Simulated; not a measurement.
Consider Sc2C (P-3m1), space group P-3m1.

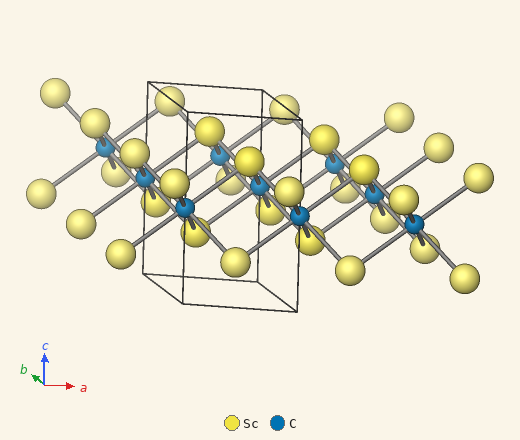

The structure (scandium yellow, carbon blue). 2×2×1 cells are drawn. Some periodic images of atoms are drawn too.

Symmetry: P-3m1, No. 164, trigonal system. The conventional cell has a = 3.287 Å, b = 3.287 Å, c = 5.623 Å, α = 90.00°, β = 90.00°, γ = 120.00°. Sc has 3 C at 2.26 Å nearest. Nearest to C lie 6 Sc at 2.26 Å. Farther neighbours are not listed.

```
Sc C
1.0
     3.28739    0.00000    0.00000
    -1.64369    2.84696    0.00000
     0.00000    0.00000    5.62303
Sc C
2 1
Cartesian
  1.6437 0.9490 4.0335
  0.0000 1.8980 1.5895
  0.0000 0.0000 2.8115
```

Level of theory: DFT PBEsol, scalar-relativistic, plane waves, PAW; PAW set soft_1. Run with cutoff 420 eV, 9×9×4 k-mesh, Fermi-Dirac occupations, smearing width 0.25 eV, 12×12×8 scattering mesh, 3×3×2 q-mesh, PAW set soft 1. A wide smearing, an electronic temperature of thousands of kelvin, holds the lattice stable and may only mask the instability. The resistivity is not converged: the component that moves most changes by 18 % between the two finest meshes at 300 K.

**Question.** Give the Eliashberg function α²F against phonon energy at this level of theory.

λ = 2∫α²F(ω)/ω dω weights soft modes most: the lower half of the spectrum holds 47 % of the area but 76 % of λ. The coupling constant from the curve is λ = 0.35; modes below 22.7 meV give half. The curve gives ω_log = 15.5 meV, against the program's 11.1 meV. Distinct peaks of the Eliashberg function α²F (α²F) stand at 22.7, 26.6, 37.3 and 54.6 meV; the one at 54.6 meV is strongest.

The Eliashberg function α²F has structure finer than the step of the table below, so its rows give means over 5 meV, whole bins alone (the curve runs from 0.28 to 71.4 meV). Peaks (meV: height): α²F 22.7: 0.124, 26.6: 0.254, 37.3: 0.233, 54.6: 0.508; α²F tr 22.7: 0.152, 26.6: 0.232, 37.3: 0.226, 54.6: 0.639, 56.9: 0.219.

Table of Eliashberg function α²F by phonon energy; means over each step:

```
phonon energy (meV)      α²F   α²F tr
                  5   0.0353   0.0180
                 10   0.0241   0.0202
                 15   0.0344   0.0394
                 20   0.0592   0.0747
                 25    0.126    0.122
                 30    0.103    0.111
                 35   0.0437   0.0442
                 40   0.0390   0.0313
                 45        0        0
                 50  0.00454  0.00506
                 55    0.177    0.203
                 60   0.0970   0.0892
                 65   0.0585   0.0698
```

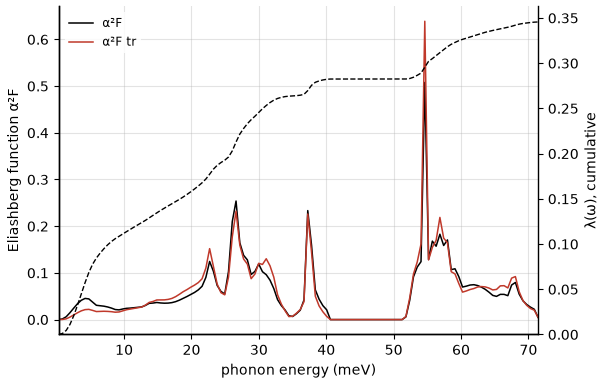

Eliashberg function α²F, plotted against phonon energy. The dashed line is the running λ.

The run (DFPT phonons and electron-phonon coupling, PBEsol, Sc2C, 3 atoms, k-mesh 9×9×4, cutoff 420 eV, q-mesh 3×3×2, dense mesh 12×12×8) took 5.2 min on 4 threads of Arm Neoverse V2, shared host.

[Logs are printed without paths, hosts, clocks, repeated set-up lines and the standing remarks that a program may print on its own settings, such as how far it seeks lower states.]

[Hosts, paths, dates, database ids (printed as entryN), source tags and the programs' standing remarks are cut or masked in the printed files.]
